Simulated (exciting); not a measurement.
# Electron–core-hole interaction in the Mg K spectrum of NaMgF3

How far do the exchange and direct terms reshape the Mg K edge of NaMgF3?

Main program and level: exciting sodium; X-ray absorption, core-level Bethe-Salpeter equation, exchange and statically screened direct term, Tamm-Dancoff, all-electron LAPW+lo LDA.

**1. The starting structure**

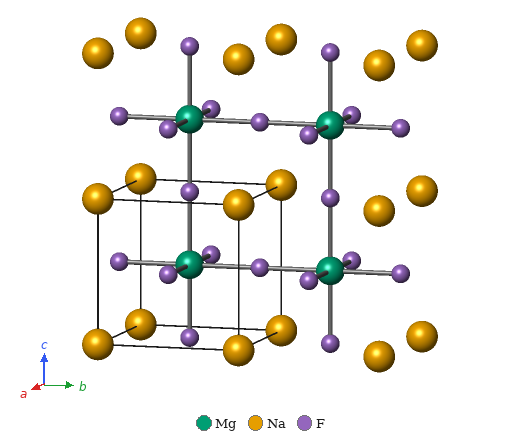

The starting structure, seen slightly off an axis (magnesium teal, sodium orange, fluorine purple). 1×2×2 cells are drawn. Some periodic images of atoms are drawn too.

As a file:

```
Mg Na F
1.0
     3.95084    0.00000    0.00000
     0.00000    3.95084    0.00000
     0.00000    0.00000    3.95084
Mg Na F
1 1 3
Direct
  0.50000 0.50000 0.50000
  0.00000 0.00000 0.00000
  0.00000 0.50000 0.50000
  0.50000 0.00000 0.50000
  0.50000 0.50000 0.00000
```

Differences between curves are given as r.m.s. difference over r.m.s. height.

**2. The self-consistent potential**

The species files are the program's own, with muffin-tin radii set in the input.

Input file input.xml:

```
<input>
  <title>NaMgF3</title>
  <structure speciespath="." autormt="false" epslat="1.0e-5">
    <crystal>
      <basevect>7.4660036711 0.0000000000 0.0000000000</basevect>
      <basevect>0.0000000000 7.4660036711 0.0000000000</basevect>
      <basevect>0.0000000000 0.0000000000 7.4660036711</basevect>
    </crystal>
    <species speciesfile="Mg.xml" rmt="2.099">
      <atom coord="0.5000000000 0.5000000000 0.5000000000"/>
    </species>
    <species speciesfile="Na.xml" rmt="2.207">
      <atom coord="0.0000000000 0.0000000000 0.0000000000"/>
    </species>
    <species speciesfile="F.xml" rmt="1.522">
      <atom coord="0.0000000000 0.5000000000 0.5000000000"/>
      <atom coord="0.5000000000 0.0000000000 0.5000000000"/>
      <atom coord="0.5000000000 0.5000000000 0.0000000000"/>
    </species>
  </structure>
  <groundstate do="fromscratch" xctype="LDA_PW" ngridk="4 4 4" rgkmax="7" gmaxvr="14" nempty="8" swidth="0.001" maxscl="100" epsengy="1e-5"/>
</input>
```

On the command line:

```bash
OMP_NUM_THREADS=1 mpirun -n 2 exciting
```

Numbers of over 12 decimals in the logs are rounded to 6 here.

Output:

```text
EXCITING SODIUM started
********************************************************************************
* Ground-state run starting from atomic densities                              *
********************************************************************************
+ Starting initialization                                                      +
[... lattice and species ...]
 Spin treatment                             :    spin-unpolarised
 Number of Bravais lattice symmetries       :      48
[...]
+ Self-consistent loop stopped                                                 +
 STATE.OUT is written
********************************************************************************
* Groundstate module stopped                                                   *
********************************************************************************
 Total time spent (seconds)                 :        58.18
- CAUTION! Warnings have been written in file WARNING.OUT !                    -
| EXCITING SODIUM stopped                                                      =
[key lines of the parts left out:]
Total energy                               :      -659.64820438
Fermi energy                               :         0.04283932
```

It took 60 s on 2 MPI ranks of Arm Neoverse V2, shared host.

The warnings file holds hints only, no warning.

The mesh shows a gap of 5.63 eV. Core levels (Dirac, from the valence top):

| atom | level | energy (eV) |
| --- | --- | --- |
| Mg | 1s1/2 | -1243.7 |
| Na | 1s1/2 | -1019.3 |
| F | 1s1/2 | -646.8 |

**3. A richer basis for the empty states**

Each species file gets more local orbitals, built from u and its energy derivative at 0.15 Ha and u at 0.9 Ha.

input.xml is that of step 2.

Input file SPECIES.xml, added lines:

```
<lo l="L">  <!-- L = 0, 1, 2 -->
  <wf matchingOrder="0" trialEnergy="0.1500" searchE="false"/>
  <wf matchingOrder="1" trialEnergy="0.1500" searchE="false"/>
  <wf matchingOrder="0" trialEnergy="0.9000" searchE="false"/>
</lo>
```

On the command line:

```bash
OMP_NUM_THREADS=1 mpirun -n 2 exciting
```

Output:

```text
EXCITING SODIUM started
********************************************************************************
* Ground-state run starting from atomic densities                              *
********************************************************************************
+ Starting initialization                                                      +
[... lattice and species ...]
 Spin treatment                             :    spin-unpolarised
 Number of Bravais lattice symmetries       :      48
[...]
+ Self-consistent loop stopped                                                 +
 STATE.OUT is written
********************************************************************************
* Groundstate module stopped                                                   *
********************************************************************************
 Total time spent (seconds)                 :        57.38
- CAUTION! Warnings have been written in file WARNING.OUT !                    -
| EXCITING SODIUM stopped                                                      =
[key lines of the parts left out:]
Total energy                               :      -659.64988786
Fermi energy                               :         0.04345422
```

Wall time 58 s (2 MPI ranks).

Against the first ground state the total energy moves by -9 meV an atom and the gap by -0.01 eV.

**4. Screening, kernels and BSE for Mg atom 1**

The absorber has 6 F at 1.98 Å (octahedral, site symmetry m-3m).

Edit input.xml of step 3 so:

```diff
@@ -20,3 +20,20 @@
   </structure>
-  <groundstate do="fromscratch" xctype="LDA_PW" ngridk="4 4 4" rgkmax="7" gmaxvr="14" nempty="8" swidth="0.001" maxscl="100" epsengy="1e-5"/>
+  <groundstate do="skip" xctype="LDA_PW" ngridk="4 4 4" rgkmax="7" gmaxvr="14" nempty="8" swidth="0.001" maxscl="100" epsengy="1e-5"/>
+  <xs xstype="BSE" ngridk="4 4 4" ngridq="4 4 4" vkloff="0.097 0.273 0.493" rgkmax="7" nempty="27" gqmax="3" lmaxapwwf="5" lmaxemat="2" broad="0.01654" tevout="true">
+    <energywindow intv="45.472 47.089" points="440"/>
+    <screening screentype="full" nempty="47"/>
+    <BSE xas="true" xasspecies="1" xasatom="1" xasedge="K" bsetype="singlet" nstlxas="1 23"/>
+    <qpointset>
+      <qpoint>0 0 0</qpoint>
+    </qpointset>
+    <plan>
+      <doonly task="xsgeneigvec"/>
+      <doonly task="writepmatxs"/>
+      <doonly task="scrgeneigvec"/>
+      <doonly task="scrwritepmat"/>
+      <doonly task="screen"/>
+      <doonly task="scrcoulint"/>
+      <doonly task="exccoulint"/>
+    </plan>
+  </xs>
 </input>
```

Input file input.xml for the last start (plan only):

```
  <plan>
    <doonly task="bse"/>
  </plan>
```

On the command line:

```bash
OMP_NUM_THREADS=1 mpirun -n 2 exciting
OMP_NUM_THREADS=2 exciting
```

Output:

```text
| EXCITING SODIUM started for task xsgeneigvec ( 301)                          =
One-shot GS runs for BSE calculations
One-shot GS runs for k+qmt/2 grids
Info(xsgeneigvec): Generating eigenvectors for Q-point      1
Info(xsgeneigvec): Generation of eigenvectors finished
| EXCITING SODIUM started for task writepmatxs ( 320)                          =
Info(writepmatxs): Momentum matrix elements finished
| EXCITING SODIUM started for task scrgeneigvec ( 401)                         =
One-shot GS runs for BSE calculations
One-shot GS runs for k+qmt/2 grids
[...]
Info(setup_bse_block): Setting up RR part of hamiltonian
Info(setup_bse_block): Singlet spin state
Info(bse): Diagonalizing RR Hamiltonian (TDA)
Info(bse): Invoking Lapack routine ZHEEVR
      2944 eigen solutions found in the interval:
         i1=       1 i2=    2944
Info(bse): Writing excition energies and oscillator strengths to text file.
Info(makespectrum_dist): Making spectrum using formula for coupling with time reversed AR basis.
Info(makespectrum_dist): Using formalism for vanishing momentum transfer.
Info(writederived): Writing quantities derived from the macroscopic dielectric function.
Info(bselauncher): Spectrum finished for iqmt=  1
Info(bselauncher): All done for BSE type singlet
```

It took 23 min on 2 MPI ranks.

Wall time by task: xsgeneigvec 24 s, writepmatxs 9.5 s, scrgeneigvec 24 s, scrwritepmat 5.2 s, screen 4.2 min, scrcoulint 8.6 min, exccoulint 9.2 min, bse 22 s.

The Mg K spectrum of Mg atom 1 (energy from the Kohn–Sham onset, core level to the lowest empty state found on the meshes used, 1249.35 eV; the ground-state mesh sets it, and the shifted mesh has its lowest transition 0.35 eV above it; Im ε scaled to the maximum of the singlet run; cut below the end of the band set):

| E (eV) | Im ε |
| --- | --- |
| -3.0 | 0.02 |
| -2.0 | 0.04 |
| -1.0 | 0.08 |
| 0.0 | 0.21 |
| 1.0 | 0.33 |
| 2.0 | 0.47 |
| 3.0 | 0.85 |
| 4.0 | 0.76 |
| 5.0 | 0.85 |
| 6.0 | 0.79 |
| 7.0 | 0.63 |
| 8.0 | 0.34 |
| 9.0 | 0.25 |
| 10.0 | 0.31 |
| 11.0 | 0.36 |
| 12.0 | 0.36 |
| 13.0 | 0.33 |
| 14.0 | 0.31 |
| 15.0 | 0.22 |
| 16.0 | 0.15 |
| 17.0 | 0.09 |
| 18.0 | 0.06 |
| 19.0 | 0.05 |
| 20.0 | 0.05 |

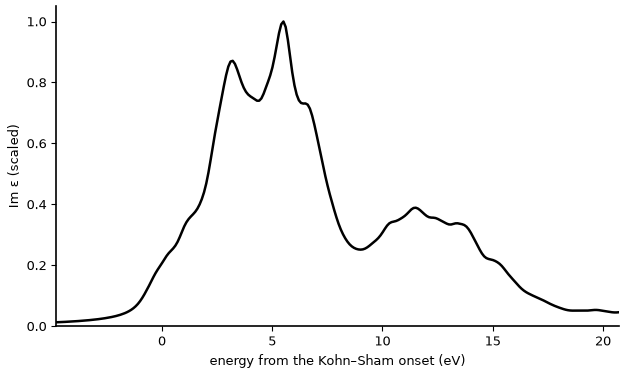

The Mg K edge of Mg atom 1.

Maxima (height): 3.2 eV (0.87), 5.5 eV (1.00) and 11.5 eV (0.39).

The Hamiltonian has 2944 rows. The lowest groups of eigenvalues and the brightest ones, on the scale above (the program counts from the shifted mesh's onset, 0.35 eV higher). Core spinors bring spin-forbidden partners, so dark means forbidden by spin or by symmetry, and the shifted mesh splits states that symmetry would keep together:

| energy (eV) | states within 10 meV | relative strength |
| --- | --- | --- |
| -1.867 | 2 | dark |
| -0.751 | 2 | 0.053 |
| -0.628 | 2 | 0.058 |
| -0.375 | 2 | 0.13 |
| -0.271 | 2 | 0.043 |
| -0.198 | 2 | 0.18 |
| 2.846 | 2 | 0.39 |
| 3.063 | 4 | 0.47 |
| 3.205 | 4 | 0.43 |
| 3.296 | 2 | 0.38 |
| 5.188 | 2 | 0.41 |
| 5.523 | 2 | 0.67 |
| 5.627 | 4 | 1.00 |

**5. Independent particles**

Edit input.xml of step 4 so:

```diff
@@ -24,3 +24,3 @@
     <screening screentype="full" nempty="47"/>
-    <BSE xas="true" xasspecies="1" xasatom="1" xasedge="K" bsetype="singlet" nstlxas="1 23"/>
+    <BSE xas="true" xasspecies="1" xasatom="1" xasedge="K" bsetype="IP" nstlxas="1 23"/>
     <qpointset>
@@ -29,9 +29,3 @@
     <plan>
-      <doonly task="xsgeneigvec"/>
-      <doonly task="writepmatxs"/>
-      <doonly task="scrgeneigvec"/>
-      <doonly task="scrwritepmat"/>
-      <doonly task="screen"/>
-      <doonly task="scrcoulint"/>
-      <doonly task="exccoulint"/>
+      <doonly task="bse"/>
     </plan>
```

On the command line:

```bash
OMP_NUM_THREADS=2 exciting
```

Output:

```text
| EXCITING SODIUM started for task bse ( 445)                                  =
Info(bselauncher): Init time:    0.598560
Info(bselauncher): Setting up and diagonalizing BSE Hamiltonian.
Info(bselauncher): Using momentum transfer vectors from list :   1 to  1
Info(bselauncher): Distributing qmt-points over   1 processes.
Info(bselauncher): BSE type: IP
Info(bselauncher): Momentum transfer list index: iqmt=  1
Info(bselauncher): Momentum transfer: vqmtl=   0.000   0.000   0.000
Info(bse): Inspecting occupations...
Info(setranges_modxs): Number of non-reduced k-points:       64
[...]
highest unoccupied state:  43
  Opening gap with a scissor of:      0.000/H      0.000/eV
Info(select_transitions): Number of participating transitions:    2944
Info(bse): Selecting transitions...
Info(bse):bsegap (eV):  1249.693818
Info(bse): IP requested, nothing much to do
Info(bse): Writing excition energies and oscillator strengths to text file.
Info(makespectrum_dist): Making spectrum using formula for coupling with time reversed AR basis.
Info(makespectrum_dist): Using formalism for vanishing momentum transfer.
Info(writederived): Writing quantities derived from the macroscopic dielectric function.
Info(bselauncher): Spectrum finished for iqmt=  1
Info(bselauncher): All done for BSE type IP
```

Run time: 1.5 s. Hardware: 2 threads.

Maxima (height): 10.7 eV (0.86), 13.8 eV (0.50) and 17.3 eV (0.96). Against the singlet run the r.m.s. difference is 106 %. Moving the earlier curve by +7.2 eV leaves 54 %. The highest maximum lies at 17.3 eV (0.96), against 5.5 eV (1.00).

**6. Exchange alone**

Edit input.xml of step 5 so:

```diff
@@ -24,3 +24,3 @@
     <screening screentype="full" nempty="47"/>
-    <BSE xas="true" xasspecies="1" xasatom="1" xasedge="K" bsetype="IP" nstlxas="1 23"/>
+    <BSE xas="true" xasspecies="1" xasatom="1" xasedge="K" bsetype="RPA" nstlxas="1 23"/>
     <qpointset>
```

On the command line:

```bash
OMP_NUM_THREADS=2 exciting
```

Output:

```text
| EXCITING SODIUM started for task bse ( 445)                                  =
Info(bselauncher): Init time:    0.589489
Info(bselauncher): Setting up and diagonalizing BSE Hamiltonian.
Info(bselauncher): Using momentum transfer vectors from list :   1 to  1
Info(bselauncher): Distributing qmt-points over   1 processes.
Info(bselauncher): BSE type: RPA
Info(bselauncher): Momentum transfer list index: iqmt=  1
Info(bselauncher): Momentum transfer: vqmtl=   0.000   0.000   0.000
Info(bse): Inspecting occupations...
Info(setranges_modxs): Number of non-reduced k-points:       64
[...]
Info(setup_bse_block): Setting up RR part of hamiltonian
Info(setup_bse_block): Using RPA approximation
Info(bse): Diagonalizing RR Hamiltonian (TDA)
Info(bse): Invoking Lapack routine ZHEEVR
      2944 eigen solutions found in the interval:
         i1=       1 i2=    2944
Info(bse): Writing excition energies and oscillator strengths to text file.
Info(makespectrum_dist): Making spectrum using formula for coupling with time reversed AR basis.
Info(makespectrum_dist): Using formalism for vanishing momentum transfer.
Info(writederived): Writing quantities derived from the macroscopic dielectric function.
Info(bselauncher): Spectrum finished for iqmt=  1
Info(bselauncher): All done for BSE type RPA
```

Wall time 20 s (2 threads).

Maxima (height): 10.7 eV (0.85), 13.8 eV (0.50) and 17.3 eV (0.96). The spectrum is that of the independent-particle run within 1 %.

**7. Direct term alone**

Edit input.xml of step 6 so:

```diff
@@ -24,3 +24,3 @@
     <screening screentype="full" nempty="47"/>
-    <BSE xas="true" xasspecies="1" xasatom="1" xasedge="K" bsetype="RPA" nstlxas="1 23"/>
+    <BSE xas="true" xasspecies="1" xasatom="1" xasedge="K" bsetype="triplet" nstlxas="1 23"/>
     <qpointset>
```

On the command line:

```bash
OMP_NUM_THREADS=2 exciting
```

Output:

```text
| EXCITING SODIUM started for task bse ( 445)                                  =
Info(bselauncher): Init time:    0.618806
Info(bselauncher): Setting up and diagonalizing BSE Hamiltonian.
Info(bselauncher): Using momentum transfer vectors from list :   1 to  1
Info(bselauncher): Distributing qmt-points over   1 processes.
Info(bselauncher): BSE type: triplet
Info(bselauncher): Momentum transfer list index: iqmt=  1
Info(bselauncher): Momentum transfer: vqmtl=   0.000   0.000   0.000
Info(bse): Inspecting occupations...
[...]
Info(setup_bse_block): Setting up RR part of hamiltonian
Info(setup_bse_block): Triplet spin state
Info(bse): Diagonalizing RR Hamiltonian (TDA)
Info(bse): Invoking Lapack routine ZHEEVR
      2944 eigen solutions found in the interval:
         i1=       1 i2=    2944
Info(bse): Writing excition energies and oscillator strengths to text file.
Info(makespectrum_dist): Making spectrum using formula for coupling with time reversed AR basis.
Info(makespectrum_dist): Using formalism for vanishing momentum transfer.
Info(writederived): Writing quantities derived from the macroscopic dielectric function.
Info(bselauncher): Spectrum finished for iqmt=  1
Info(bselauncher): All done for BSE type triplet
```

The job ended after 21 s (2 threads).

Maxima (height): 3.2 eV (0.88), 5.5 eV (1.00) and 11.5 eV (0.39). The spectrum is that of the singlet run within 1 %.

(Part 1 of 2 ends here.)

[Banner, clock and machine lines of the logs are left out without a mark of their own.]

[Logs are printed without paths, hosts, clocks, repeated set-up lines and the standing remarks that a program may print on its own settings, such as how far it seeks lower states.]

[Hosts, paths, dates, database ids (printed as entryN), source tags and the programs' standing remarks are cut or masked in the printed files.]
